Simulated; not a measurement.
Single-point calculation of Li3Sb

The run: single-point calculation of Li3Sb (Fm-3m, 4 atoms in the cell). Method and program: DFT, PBEsol, all-electron LAPW, scalar-relativistic; levels at fixed fractional wave vectors of a strained or displaced cell, no spin polarisation.

The structure derives from an entry of the Crystallography Open Database. It belongs to a series of runs on one base structure; here: under -2 GPa. Figures and captions count atoms from 1; the log counts them from 0 in places.

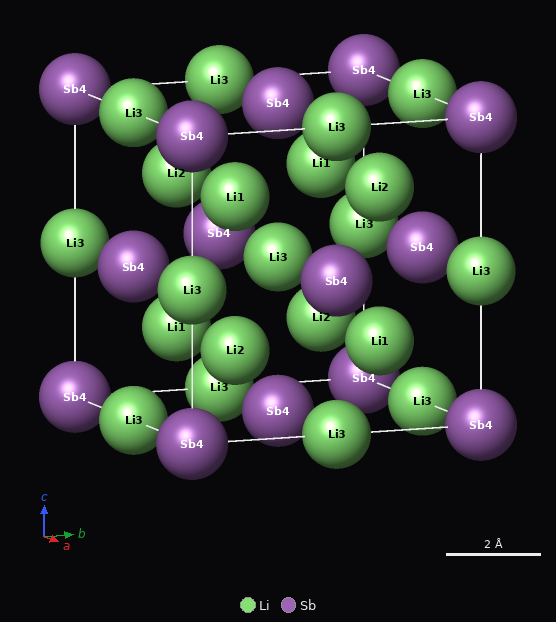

*The input geometry (spheres-only view of the cell 4 times as large as that of the calculation, set on its symmetry axes, seen slightly off an axis; atoms are numbered from 1 in the order of the input).*

## Summary

- outcome: converged
- space group (tolerance 0.01 Å): Fm-3m (225)
- electrons in bands (core shells apart): 32
- free energy: −176903.3958 eV
- Fermi energy: 6.123 eV
- gap on the k-point mesh: 0.69 eV
- pressure: −2.03 GPa
- largest force (length of the vector): under 0.001 eV/Å
- hardware: 1 thread of Arm Neoverse V2, 24 GiB of memory available, shared host
- wall time: 5.4 s
- peak memory: 0.26 GiB

## The input
```yaml
crystal:
  lattice:
    - [3.3186607093, 3.3186607093, 0.0]
    - [-3.3186607093, 3.3186607093, 0.0]
    - [0.0, 3.3186607093, 3.3186607093]
  atoms:
    - { symbol: Li, position: [0.25, 0.75, 0.5] }
    - { symbol: Li, position: [0.75, 0.25, 0.5] }
    - { symbol: Li, position: [0.5, 0.5, 0.0] }
    - { symbol: Sb, position: [0.0, 0.0, 0.0] }
kpoints:
  mp_grid: { grid: [6, 6, 6] }
scf:
  occupations: { method: fixed }
  convergence: { dr2_threshold: 1.0e-10 }
hamiltonian:
  xc: pbesol
  pseudopotentials: { kind: all_electron, lapw: { basis_error: 0.0005 } }
output:
  forces: true
  stress: true
  eigenstates:
    kpoints:
      - [0.0, 0.0, 0.0]
      - [-0.5, 0.5, 0.0]
      - [-0.5, -0.5, -0.5]
      - [0.0, 0.0, -0.5]
      - [-0.070029138, -0.070029139, 0.0]
      - [-0.070029138, 0.070029139, 0.070029139]
      - [0.0, -0.140058277, -0.070029138]
      - [-0.070029138, -0.070029139, -0.140058277]
      - [-0.070029138, 0.070029139, -0.070029138]
      - [-0.140058277, 0.0, -0.070029138]
      - [0.0, -0.5, -0.5]
      - [0.0, 0.5, 0.0]
      - [-0.5, 0.0, 0.0]
      - [-0.5, 0.0, -0.5]
  eigenvalues: true
```

Launched with:
```bash
dft run input.yaml --threads 1 --pin off --max-ram 3072MiB --backend cpu --events-out ev --progress --plain --runs-dir out
```

## Log
```
LAPW: plane waves up to 6.521 Å⁻¹, error target 5.0e-4 eV per atom; small_component_spin mean_spin; Li in spheres of 1.168 Å, 3 of its electrons in bands, Dirac shells []; Sb in spheres of 1.706 Å, 23 of its electrons in bands, Dirac shells [] (how accurate: hamiltonian.pseudopotentials.lapw.basis_error, Limitations)
Engine: dft, aarch64-unknown-linux-gnu
Pseudopotentials: kind: all_electron
Pseudopotential: Li, LAPW, valence charge 3, lapw/all_electron/scalar/gaussian/Li, Koelling and Harmon's equation, gaussian nucleus
Pseudopotential: Sb, LAPW, valence charge 23, lapw/all_electron/scalar/gaussian/Sb, Koelling and Harmon's equation, gaussian nucleus
Functional definition: PBEsol
  exchange = pbesol_x
  correlation = pbesol_c
davidson cushion auto → on  (no smearing: the cushion is to keep the highest requested band from converging to the state above it; pin scf.eigensolver.cushion to override)
Crystal: 4 atoms, lattice volume = 73.100 Å³
Basis set: ecut = 162.01434125660404 eV, 331 PW (Γ), exchange–correlation at level 2
Bands: 20, of which v1, the nominal top of the filled ones, is band 16 counted from 1 (15 counted from 0)
Symmetry: 48 space group operations
Space group: Fm-3m (ITA 225), of the structure as read, at distance tolerance 4.2e-5 Å
k-points: 16 of 216
Non-local potential: Li, projectors of the file, none
Non-local potential: Sb, projectors of the file, none
Initial density: superposition of atomic densities (chi_scale 0.1, normalization cell, long waves kept (reshape's long-wave potential 0.00 eV rms))
Initial wavefunctions: plane waves of lowest kinetic energy (no species holds an atomic orbital)
Functional: x = pbesol(κ = 0.804, μ = 0.12345679012345678), c = pbesol(β = 0.046)
iter 1 solved again at ethr=6.67e-4 eV; its pass at ethr=1.00e-1 eV (dr2=2.14e-1 eV) is discarded
SCF iter   1: F=—  HF=-176903.471322 eV  |F-HF|=—  |Δ(HF+E_count)|=         —  Δρ=1.04e-2  dr2=2.13e-1  ethr=6.67e-4  ⟨swp⟩=2.4  Hψ=2137  notcnv=0
preconditioner: auto → none  [insulator: Δε(μ)=0.875 eV  Ē_g=7.380 eV  n_scr=14 (ndim 8)  ℏωp=12.3 eV  f_vac=0.000  ε∞_Penn≈3.8]
SCF iter   2: F=—  HF=-176903.401793 eV  |F-HF|=—  |Δ(HF+E_count)|=   6.95e-2  Δρ=3.68e-3  dr2=2.34e-2  ethr=6.67e-4  ⟨swp⟩=2.2  Hψ=965  notcnv=0
iter 3 solved again at ethr=2.49e-6 eV; its pass at ethr=7.31e-5 eV (dr2=7.97e-4 eV) is discarded
SCF iter   3: F=—  HF=-176903.395710 eV  |F-HF|=—  |Δ(HF+E_count)|=   6.08e-3  Δρ=7.24e-4  dr2=7.95e-4  ethr=2.49e-6  ⟨swp⟩=2.3  Hψ=1704  notcnv=0  defer=1
SCF iter   4: F=—  HF=-176903.395778 eV  |F-HF|=—  |Δ(HF+E_count)|=         —  Δρ=6.99e-5  dr2=3.31e-6  ethr=2.48e-6  ⟨swp⟩=2.4  Hψ=967  notcnv=0
the basis was enlarged: its passes take 180.8 KiB over the memory plan, 1 of 1 planned eigensolver slots
SCF iter   5: F=—  HF=-176903.395781 eV  |F-HF|=—  |Δ(HF+E_count)|=   2.74e-6  Δρ=3.36e-5  dr2=1.96e-6  ethr=1.03e-8  ⟨swp⟩=3.6  Hψ=1085  notcnv=0
SCF iter   6: F=—  HF=-176903.395779 eV  |F-HF|=—  |Δ(HF+E_count)|=   1.83e-6  Δρ=4.33e-6  dr2=1.24e-8  ethr=6.11e-9  ⟨swp⟩=2.3  Hψ=967  notcnv=0
SCF iter   7: F=—  HF=-176903.395779 eV  |F-HF|=—  |Δ(HF+E_count)|=   2.31e-8  Δρ=3.94e-7  dr2=1.74e-10  ethr=3.88e-11  ⟨swp⟩=3.4  Hψ=1081  notcnv=0
SCF iter   8: F=-176903.395779 eV  HF=-176903.395779 eV  |F-HF|=8.73e-11  |Δ(HF+E_count)|=  8.73e-11  Δρ=6.50e-8  dr2=2.54e-12  ethr=2.00e-12 (applied; sched 1.00e-12)  ⟨swp⟩=3.0  Hψ=999  notcnv=0
SCF 1 converged in 8 iterations: F = -176903.395779 eV  dr2 = 2.54e-12
```

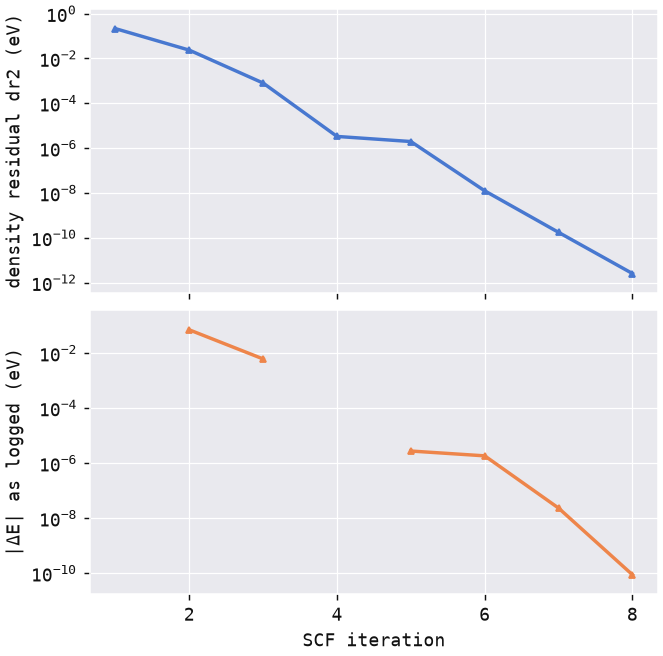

*Convergence of the self-consistent field: density residual dr2 and size of the energy change against the SCF iteration.*

The residual falls at every step.

```
NSCF: frozen V_eff on 14 k-points
SCF converged after 8 iterations
Free energy (F): -176903.395779 eV
Harris-Foulkes:  -176903.395779 eV  (|F-HF|=8.73e-11)
Internal energy: -176903.395779 eV  (E = F + TS)
E sigma→0 (E₀):  -176903.395779 eV
Fermi energy:    6.123241 eV
--- Per-component energies (eV) ---
  E_band       = -1246.049452
  E_kinetic    = 186378.941034
  E_xc         = -4715.147686
  E_electrostatic = -358567.189127  (all electrons and nuclei)
  E_smearing   = -0.000000  (= −TS)
  E_closure    = 0.000000  (closes the sum)
  E_atoms      = -176890.362511  (free atoms, spherical and without spin; not in F)
  Σ components = -176903.395779   (vs F -176903.395779, Δ=0.00e0)
  Basis errors (estimates in eV, not in F): energy 1.7e-4 per atom: plane waves 1.6e-4 (8.4e-5 summed), levels above the bands 0.0e0, relativity 7.8e-10, radial functions 1.3e-5, core shells 1.2e-11; eigenvalues (radial functions only) 8.8e-7; not estimated: angular momenta, meshes, grids; target (lapw.basis_error) 5.0e-4; muffin-tin radii Li 1.168 Å, Sb 1.706 Å
--- Forces (eV/Å), atoms counted from 1 ---
  atom   1  Li    -0.00000000     0.00000000     0.00000000
  atom   2  Li    -0.00000000     0.00000000    -0.00000000
  atom   3  Li     0.00000000     0.00000000    -0.00000000
  atom   4  Sb     0.00000000     0.00000000     0.00000000
  max |Σ_I F_I| component: 1.85e-17 eV/Å
--- Stress (GPa, compression-positive) ---
       -2.031234       0.000000      -0.000000
        0.000000      -2.031234      -0.000000
       -0.000000      -0.000000      -2.031234
  P = ⅓ Tr σ = -2.0312 GPa (-20.312 kbar)
--- Band table (eV; the first three rows and the last of 16) ---
  k-point 0: bands = ["-136.7219", "-89.7437", "-89.7437", "-89.7437", "-40.2228", "-39.3445", "-39.3367", "-21.6566", "-21.6566", "-21.6566", "-21.6461", "-21.6461", "-3.0553", "6.1232", "6.1232", "6.1232", "8.1449", "9.1044", "9.1044", "9.1044"]
  k-point 1: bands = ["-136.7219", "-89.7437", "-89.7437", "-89.7437", "-40.2227", "-39.3439", "-39.3374", "-21.6565", "-21.6560", "-21.6560", "-21.6463", "-21.6458", "-2.8779", "5.0090", "5.3353", "5.3353", "8.8463", "9.1020", "9.8475", "10.1325"]
  k-point 2: bands = ["-136.7219", "-89.7437", "-89.7437", "-89.7437", "-40.2225", "-39.3426", "-39.3387", "-21.6564", "-21.6549", "-21.6549", "-21.6466", "-21.6454", "-2.4499", "3.5671", "4.4086", "4.4086", "7.3218", "9.0967", "11.6154", "11.6154"]
  k-point 15: bands = ["-136.7219", "-89.7437", "-89.7437", "-89.7437", "-40.2224", "-39.3407", "-39.3407", "-21.6554", "-21.6553", "-21.6546", "-21.6462", "-21.6457", "-2.2403", "2.9345", "3.7639", "4.3554", "8.7332", "9.0881", "11.5205", "11.6145"]
```

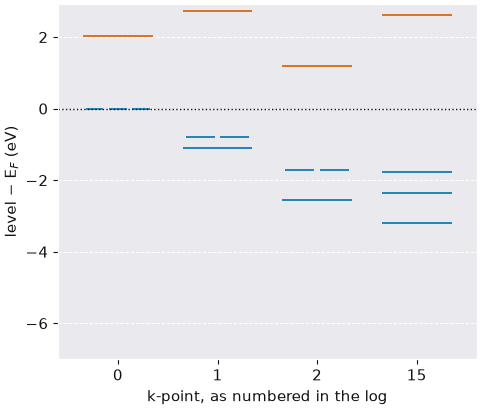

*Kohn–Sham levels near the Fermi level (dotted) at the few k-points that the log prints; levels within 0.02 eV of each other stand side by side.*

Among these points the highest filled and lowest empty levels are 1.20 eV apart; the gap on the full mesh, 0.69 eV, has an edge at a point that isn't printed.
